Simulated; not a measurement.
# The self-interstitial Si_i (8-fold void) in SiO2 (P3_221) at charge 0, part 2 of 3

One charge state (0) of a self-interstitial in SiO2 (P3_221), run in a cell of 72 host atoms with 1 Si put in.

Plane-wave PAW DFT, PBEsol, HSE06 and PBE0; relaxation and single points of a defect supercell.

So far: Set-up; Relaxing the atoms, PBEsol.

## 3. Geometry, HSE06

Level of this step: plane-wave PAW DFT, HSE06; relaxation of all atoms of a supercell; PAW set soft_1.

A change of functional changes the forces, most of all where a carrier localises, so the structure is relaxed again under HSE06.

The sampling is now the zone centre alone.

File q0.hrelax/input.yaml:

```yaml
crystal:
  checkpoint: "../q0.relax.run"
  host: checkpoint
basis:
  ecutwfc: 420
  xc_grid: 2
hamiltonian:
  xc: hse06
  pseudopotentials: { kind: paw, paw: { folder: soft_1 } }
kpoints:
  mp_grid: { grid: [1, 1, 1] }
scf:
  occupations: { method: fixed }
  max_iter: 100
output:
  forces: true
  charged_corrections:
    epsilon: [2.49, 2.49, 2.52]
    static_epsilon: [4.63, 4.63, 4.85]
    defect_position: [1.0, 0.17373, 0.416667]
relax:
  f_tol: 0.03
  max_steps: 40
  escape_saddle: false
checkpoint:
  read: "../q0.relax.run"
  write: "../q0.hrelax.run"
  compress: false
  write_wavefunctions: true
  write_every: 100000
```

Launch:

```
> dft run input.yaml --threads 8 --pin off --max-ram 18841MiB --backend cpu --events-out ev --progress --plain --runs-dir out
```

Numbers of over 12 decimals in the logs are rounded to 6 here.

Output:

```text
[...]
Warning: checkpoint.read: hamiltonian.xc differs: saved pbesol, current hse06; the SCF iterates under this deck's functional from the saved state
crystal.checkpoint: the structure is that of <dir>, a `relax` run, at its step 11: its result, under pbesol at a charge of 0 e; 73 atoms read, 0 with a starting moment; this deck's functional is hse06; crystal.structure_sha256 for this input is
exact exchange: scf.exx.singularity resolves to wigner_seitz, which cuts the screened interaction at the faces of the exchange supercell's Wigner-Seitz cell, so that each pair interacts once, at the shortest of its separations (the periodic images that this [...]
[...]
davidson cushion auto → on  (no smearing: the cushion is to keep the highest requested band from converging to the state above it; pin scf.eigensolver.cushion to override)
Crystal: 73 atoms, lattice volume = 923.038 Å³
Basis set: ecut = 420 eV, 18049 PW (Γ), exchange–correlation on 144×144×150 points (8 copies of the dense FFT grid, shifted against one another)
Bands: 267, of which v1, the nominal top of the filled ones, is band 194 counted from 1 (193 counted from 0)
Symmetry: 1 space group operations
[...]
k-points: 1
[...]
iter 1 solved again at ethr=2.57e-4 eV; its pass at ethr=1.00e-1 eV (dr2=9.96e-1 eV) is discarded
[...]
SCF iter   9: F=-43207.730912 eV  HF=-43207.730912 eV  |F-HF|=6.84e-9  |Δ(HF+E_count)|=   1.84e-8  Δρ=1.40e-6  dr2=8.39e-9  ethr=3.69e-11  ⟨swp⟩=4.0  Hψ=699  notcnv=0
SCF 1 converged in 9 iterations: F = -43207.730912 eV  dr2 = 8.39e-9
[...]
Exchange kernel: α = 0.2500, screened, ω = 0.2079 Å⁻¹, Wigner–Seitz truncation, v(0) = 894.8054 eV·Å³, q-mesh 1×1×1, nearest image of the exchange supercell L = 9.90 Å, pair-density grid 45×45×54, without the augmentation charges, whose exchange is taken in [...]
Frozen-core exchange: fock
[...]
SCF iter   6: F=-43215.876160 eV  HF=-43215.876187 eV  |F-HF|=2.68e-5  |Δ(HF+E_count)|=   1.38e-4  Δρ=6.18e-5  dr2=4.58e-5  ethr=8.28e-8  ⟨swp⟩=4.0  Hψ=821  notcnv=0
SCF 2 stopped early in 6 iterations: F = -43215.876160 eV  dr2 = 4.58e-5
  Residual-converged pass: ⟨swp⟩=5.0  Hψ=856  notcnv=0  max |occ|·‖R‖ = 5.4e-6 eV (tolerance 6.7e-6 eV)  dr2=4.73e-5  dr2_onsite=1.14e-6  max |Δocc| = 0.0e0
hybrid outer 1: dexx = +1.425e-1 eV, tail = 2.13e-4 eV
SCF iter   1: F=—  HF=-43215.875065 eV  |F-HF|=—  |Δ(HF+E_count)|=         —  Δρ=3.85e-5  dr2=9.45e-6  ethr=2.74e-7  ⟨swp⟩=7.0  Hψ=659  notcnv=0
[...]
SCF iter   4: F=-43215.875068 eV  HF=-43215.875068 eV  |F-HF|=2.76e-9  |Δ(HF+E_count)|=   3.18e-7  Δρ=2.99e-6  dr2=2.91e-8  ethr=1.94e-10  ⟨swp⟩=4.0  Hψ=803  notcnv=0
SCF 3 converged in 4 iterations: F = -43215.875068 eV  dr2 = 2.91e-8
[...]
hybrid outer 2: dexx = +3.806e-6 eV, tail = 8.94e-8 eV, Δε = 1.37e-3 eV (about 3.04e-5 eV left of the loop's levels), ΔF = 2.58e-3 eV/Å (tail 5.25e-4)
relax step   1: F+E_penalty+E_count = -43215.87506856 eV  Δ(F+E_penalty+E_count) = +0.000e0 eV  max|allowed force component| = 3.493e-1 eV/Å  Δτ_max = 0.0000 Å  (19 SCF iters, accepted)
[...]
relax step   2: F+E_penalty+E_count = -43215.94678804 eV  Δ(F+E_penalty+E_count) = -7.172e-2 eV  max|allowed force component| = 2.272e-1 eV/Å  Δτ_max = 0.0152 Å  (8 SCF iters, dr2 threshold 7.62e-6 eV, accepted)
relax step   3: F+E_penalty+E_count = -43215.36021273 eV  Δ(F+E_penalty+E_count) = +5.866e-1 eV  max|allowed force component| = 2.306e0 eV/Å  Δτ_max = 0.2000 Å  (13 SCF iters, dr2 threshold 3.23e-6 eV, rejected (line search))
relax step   4: F+E_penalty+E_count = -43215.99411323 eV  Δ(F+E_penalty+E_count) = -4.733e-2 eV  max|allowed force component| = 5.326e-1 eV/Å  Δτ_max = 0.0892 Å  (15 SCF iters, accepted)
relax step   5: F+E_penalty+E_count = -43215.94911027 eV  Δ(F+E_penalty+E_count) = +4.500e-2 eV  max|allowed force component| = 9.161e-1 eV/Å  Δτ_max = 0.1000 Å  (12 SCF iters, dr2 threshold 1.00e-4 eV, rejected (line search))
relax step   6: F+E_penalty+E_count = -43216.07710773 eV  Δ(F+E_penalty+E_count) = -8.299e-2 eV  max|allowed force component| = 9.480e-2 eV/Å  Δτ_max = 0.0500 Å  (15 SCF iters, accepted)
relax step   7: F+E_penalty+E_count = -43216.08512470 eV  Δ(F+E_penalty+E_count) = -8.017e-3 eV  max|allowed force component| = 5.024e-2 eV/Å  Δτ_max = 0.0500 Å  (14 SCF iters, accepted)
relax step   8: F+E_penalty+E_count = -43216.08505909 eV  Δ(F+E_penalty+E_count) = +6.561e-5 eV  max|allowed force component| = 7.333e-2 eV/Å  Δτ_max = 0.0306 Å  (14 SCF iters, rejected (line search))
[...]
relax step   9: F+E_penalty+E_count = -43216.08674100 eV  Δ(F+E_penalty+E_count) = -1.616e-3 eV  max|allowed force component| = 2.608e-2 eV/Å  Δτ_max = 0.0153 Å  (11 SCF iters, accepted)
hybrid SCF converged: 2 outer / 11 inner (+0 warm-up), last move |dexx| = 2.83e-6 eV, tail = 6.33e-8 eV
Stability not checked: this state was not tested for a lower state beside it, because the functional holds exact exchange (a hybrid, or Hartree-Fock), whose exchange loop this test does not read (fock_operator; see scf.lower_state_search)
Free energy (F): -43216.086741 eV
[...]
Internal energy: -43216.086741 eV  (E = F + TS)
E sigma→0 (E₀):  -43216.086741 eV
Fermi energy:    4.828960 eV
[...]
--- Forces (eV/Å), atoms counted from 1 ---
  atom   1  Si    -0.00941978     0.00716346    -0.00250867
  atom   2  Si     0.01004927    -0.00119623    -0.00372292
  [... 1 atom left out ...]
  atom   4  O      0.00537932     0.00163968    -0.01349313
  [... 2 atoms left out ...]
  atom   7  O      0.00467595    -0.00003069     0.00703265
  [... 2 atoms left out ...]
  atom  10  Si    -0.00374681     0.01347115     0.00172687
  atom  11  Si     0.02608713     0.00362241     0.01034328
  [... 3 atoms left out ...]
  atom  15  O      0.01057730    -0.00446691    -0.00483154
  [... 23 atoms left out ...]
  atom  39  Si    -0.01655544    -0.02097712    -0.00876590
  [... 5 atoms left out ...]
  atom  45  O      0.00071639    -0.00854525     0.00776299
  [... 7 atoms left out ...]
  atom  53  O     -0.00542925     0.00035864     0.01351134
  [... 5 atoms left out ...]
  atom  59  O      0.00086223    -0.00725268    -0.00509375
  [... 13 atoms left out ...]
  atom  73  Si    -0.00574274     0.00760700    -0.00208791
  max |Σ_I F_I| component: 4.75e-4 eV/Å
--- Band table (eV) ---
[...]
guard bands above this table: 25 of the run's 267 bands. The solve was not asked for them (output.publish_guard_bands: true or output.eigenvalues: true publishes all)
--- Relaxed structure (9 steps of the walk, 6 accepted, 0 SCFs on fresh bases) ---
  F+E_penalty+E_count = -43216.08674100 eV   max|allowed force component| = 2.608e-2 eV/Å
  atoms:
    - { symbol: Si, position: [-0.012549, 0.232363, 0.154948] }
    - { symbol: Si, position: [0.258580, 0.264089, -0.002195] }
    [... 1 atom left out ...]
    - { symbol: O, position: [0.075760, 0.345528, 0.282744] }
    [... 2 atoms left out ...]
    - { symbol: O, position: [0.225023, 0.117897, 0.404391] }
    [... 2 atoms left out ...]
    - { symbol: Si, position: [0.013689, 0.245440, 0.678149] }
    - { symbol: Si, position: [0.252819, 0.261852, 0.496561] }
    [... 3 atoms left out ...]
    - { symbol: O, position: [0.164153, 0.237426, 0.635204] }
    [... 23 atoms left out ...]
    - { symbol: Si, position: [0.748358, 0.009624, 0.336470] }
    [... 5 atoms left out ...]
    - { symbol: O, position: [0.836944, 0.073842, 0.197807] }
    [... 7 atoms left out ...]
    - { symbol: O, position: [0.925328, 0.270177, 0.550327] }
    [... 5 atoms left out ...]
    - { symbol: O, position: [0.776095, 0.893540, 0.428779] }
    [... 13 atoms left out ...]
    - { symbol: Si, position: [0.000590, 0.199427, 0.416535] }
```

Wall time 5.4 min (8 threads of Arm Neoverse V2, shared host); peak memory 2.2 GiB; 41 min of CPU time.

Step by step:

| step | energy less that of the first step (eV) | largest force component (eV/Å) |
| --- | --- | --- |
| 1 | 0.0000 | 0.3493 |
| 2 | -0.0717 | 0.2272 |
| 3 | 0.5149 | 2.3061 |
| 4 | -0.1190 | 0.5326 |
| 5 | -0.0740 | 0.9161 |
| 6 | -0.2020 | 0.0948 |
| 7 | -0.2101 | 0.0502 |
| 8 | -0.2100 | 0.0733 |
| 9 | -0.2117 | 0.0261 |

Relaxation steps 3, 5, 8 were tried and not accepted.

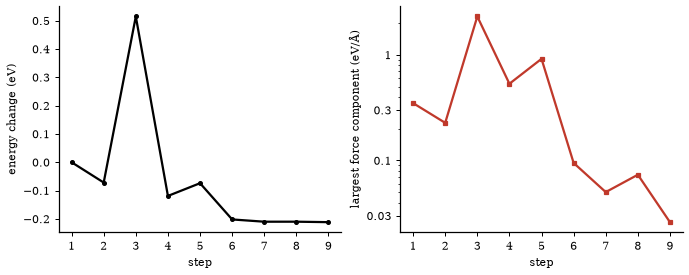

Energy and largest force along the relaxation.

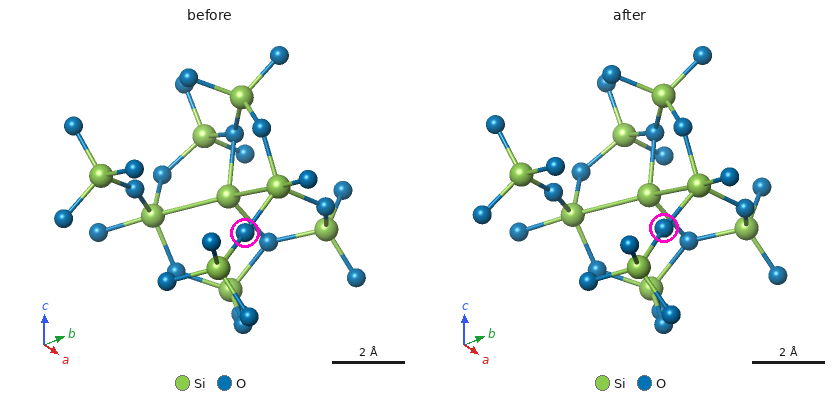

Before and after: the atoms that start within 5 Å of the centre. O7, which moves most, is ringed if it is among them.

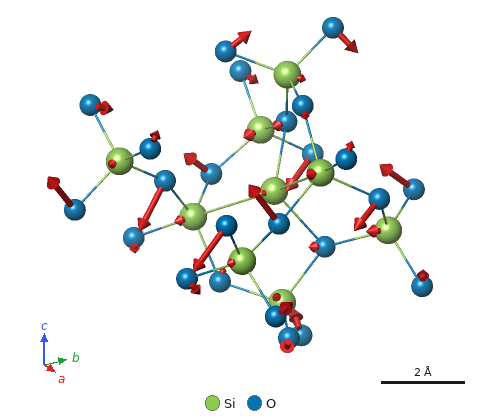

Displacements in the relaxation near the centre, exaggerated; the longest in the cell stands for 0.15 Å.

The atoms that moved most (Å):

| atom | dx | dy | dz | length |
| --- | --- | --- | --- | --- |
| O7 | 0.046 | -0.092 | 0.116 | 0.155 |
| O23 | 0.046 | -0.100 | -0.103 | 0.151 |
| O59 | 0.055 | -0.083 | -0.113 | 0.151 |
| O61 | 0.062 | -0.087 | 0.102 | 0.148 |
| O25 | 0.041 | -0.099 | 0.076 | 0.131 |
| O41 | 0.062 | -0.085 | -0.076 | 0.130 |
| O5 | 0.047 | -0.075 | -0.064 | 0.109 |
| O43 | 0.036 | -0.078 | 0.061 | 0.105 |

The largest force component ends at 0.0261 eV/Å, within the tolerance of 0.03 eV/Å. The energy fell by 0.21 eV.

Neighbours of Si73 at the end:

| atom | distance (Å) |
| --- | --- |
| O53 | 1.920 |
| O4 | 1.920 |
| Si11 | 2.414 |
| Si39 | 2.414 |
| O59 | 2.719 |
| O7 | 2.719 |
| O15 | 2.796 |
| O45 | 2.797 |

## 4. Single point

This run also reports how far each state near the gap is spread.

File q0.hyb/input.yaml:

```yaml
crystal:
  checkpoint: "../q0.hrelax.run"
  host: checkpoint
basis:
  ecutwfc: 420
  xc_grid: 2
hamiltonian:
  xc: hse06
  pseudopotentials: { kind: paw, paw: { folder: soft_1 } }
kpoints:
  mp_grid: { grid: [1, 1, 1] }
scf:
  occupations: { method: fermi_dirac, width: 0.01 }
  max_iter: 100
output:
  forces: true
  charged_corrections:
    epsilon: [2.49, 2.49, 2.52]
    static_epsilon: [4.63, 4.63, 4.85]
    defect_position: [1.0, 0.17373, 0.416667]
  eigenvalues: true
  eigenstates: { localisation: true }
  populations: true
checkpoint:
  read: "../q0.hrelax.run"
  write: "../q0.hyb.run"
  compress: false
  write_wavefunctions: false
  write_every: 100000
```

Output:

```text
[...]
Warning: checkpoint.read: where the exact-exchange loop starts from the saved orbitals it accepts no state on its first cycle, because this run fills its levels by another recipe than the state's run did (scf.occupations, or the total moment that [...]
[...]
Crystal: 73 atoms, lattice volume = 923.038 Å³
Basis set: ecut = 420 eV, 18049 PW (Γ), exchange–correlation on 144×144×150 points (8 copies of the dense FFT grid, shifted against one another)
Bands: 267, of which v1, the nominal top of the filled ones, is band 194 counted from 1 (193 counted from 0)
Symmetry: 1 space group operations
[...]
k-points: 1
[...]
Stability of the state it starts from, as read at its close in the unpolarized treatment: not read, because the functional holds exact exchange (a hybrid, or Hartree-Fock), whose exchange loop this test does not read (fock_operator)
[...]
Frozen-core exchange: fock
[...]
atom  15  O      0.01080649    -0.00455489    -0.00482941
  [... 23 atoms left out ...]
  atom  39  Si    -0.01648062    -0.02100995    -0.00871096
  [... 5 atoms left out ...]
  atom  45  O      0.00063491    -0.00867998     0.00782068
  [... 7 atoms left out ...]
  atom  53  O     -0.00529884     0.00025090     0.01360066
  [... 5 atoms left out ...]
  atom  59  O      0.00093008    -0.00755963    -0.00555064
  [... 13 atoms left out ...]
  atom  73  Si    -0.00569134     0.00747407    -0.00202438
  max |Σ_I F_I| component: 4.14e-4 eV/Å
--- Band table (eV) ---
[...]
--- Löwdin populations: 73 sites ---
  site symbol       q [e]
     0     Si      2.2288
     1     Si      2.2000
  [... 1 atom left out ...]
     3      O      6.7179
[...]
6      O      6.7988
[...]
9     Si      2.2288
    10     Si      2.4407
[...]
14      O      6.7771
[...]
38     Si      2.4406
  [... 5 atoms left out ...]
    44      O      6.7770
  [... 7 atoms left out ...]
    52      O      6.7179
  [... 5 atoms left out ...]
    58      O      6.7988
  [... 13 atoms left out ...]
    72     Si      3.5321
  spilling = 0.013917 (of n_electrons = 388.000000)
[key lines of the parts left out:]
Free energy (F): -43216.086741 eV
Fermi energy:    6.793877 eV
```

The job ended after 35 s (8 threads; peak memory 2.3 GiB).

States next to the filling edge at the first k-point, on the run's own zero (eigenstates.tsv). The participation number counts the atoms that a state is spread over, of 73; bands count from 0.

| spin | band | energy (eV) | occupation | participation | largest share on | share |
| --- | --- | --- | --- | --- | --- | --- |
| both | 188 | 1.242 | 2.00 | 11.8 | O58 | 0.18 |
| both | 189 | 1.321 | 2.00 | 21.7 | O17 | 0.12 |
| both | 190 | 1.460 | 2.00 | 9.9 | O17 | 0.20 |
| both | 191 | 1.544 | 2.00 | 9.1 | O58 | 0.21 |
| both | 192 | 2.666 | 2.00 | 6.5 | Si73 | 0.33 |
| both | 193 | 4.829 | 2.00 | 5.6 | Si73 | 0.38 |
| both | 194 | 8.759 | 0.00 | 9.1 | Si73 | 0.30 |
| both | 195 | 9.288 | 0.00 | 32.4 | Si73 | 0.14 |
| both | 196 | 9.567 | 0.00 | 7.1 | Si73 | 0.34 |
| both | 197 | 11.018 | 0.00 | 44.2 | Si73 | 0.06 |
| both | 198 | 11.105 | 0.00 | 49.3 | Si73 | 0.04 |

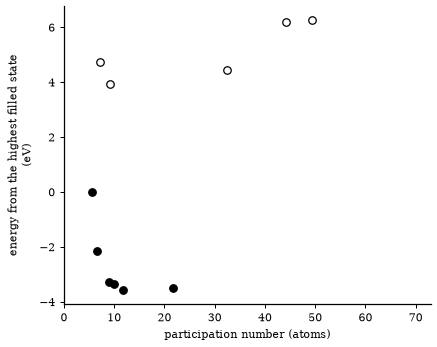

States next to the filling edge at the first k-point: energy against spread. Filled marks are occupied, open marks empty.

Under HSE06 at the zone centre alone, the highest filled state is spread over 6 of 73 atoms, and the lowest empty one, 3.93 eV above it, is spread over 9 of 73 atoms.

Valence electrons by atom (Löwdin), nearest atoms first, with the excess over far atoms of the same element, which can also hold differences between inequivalent host sites (the log counts sites from 0):

| atom | distance from the centre (Å) | electrons | excess |
| --- | --- | --- | --- |
| Si73 | 0.25 | 3.532 | 1.327 |
| O53 | 2.07 | 6.718 | -0.070 |
| O4 | 2.07 | 6.718 | -0.070 |
| Si39 | 2.36 | 2.441 | 0.236 |
| Si11 | 2.37 | 2.441 | 0.236 |
| O59 | 2.54 | 6.799 | 0.011 |
| O7 | 2.55 | 6.799 | 0.011 |
| O45 | 2.77 | 6.777 | -0.011 |

(Part 2 of 3 ends here.)

[Logs are printed without paths, hosts, clocks, repeated set-up lines and the standing remarks that a program may print on its own settings, such as how far it seeks lower states.]

[Hosts, paths, dates, database ids (printed as entryN), source tags and the programs' standing remarks are cut or masked in the printed files.]

[A defect's name tells the site on which it was built; relaxed atoms can leave that site.]

[For some hosts the program warned that the k-mesh of the response run may be too coarse for force constants and the static dielectric constant; such warnings are not shown here.]
